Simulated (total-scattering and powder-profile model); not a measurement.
# Sb₂O₃ on a powder diffractometer, simulated

Senarmontite (Sb₂O₃) in the cubic space group Fd3̄m; a = 11.140 Å. The scan is simulated, not measured: kinematic lines for Cu Kα₁ and Kα₂ radiation, an instrument's peak width, crystallites of 25 nm and a microstrain of 0.1 %, a background and counting noise; each point is the mean of five steps.

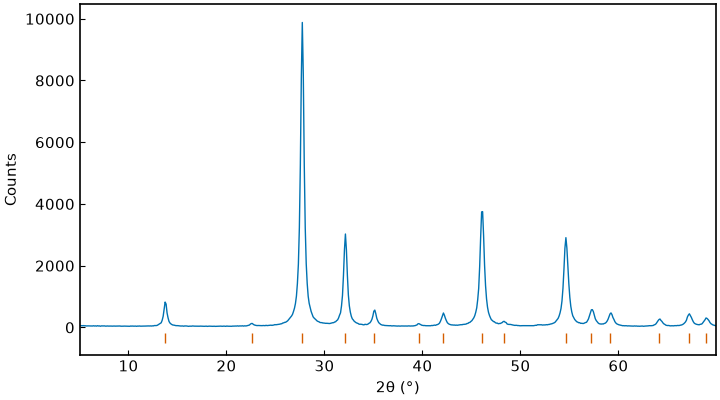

The ticks mark the lines that reach 0.4 % of the strongest; all 12 that reach 3 % of the strongest form maxima of their own. The highest peak, at 27.74°, is (222) with d = 3.216 Å. Kα₂ sets a second peak of half the height beside each line, 0.16° higher for (444) at 57.2°, where a line is 0.50° wide, so that the two merge.
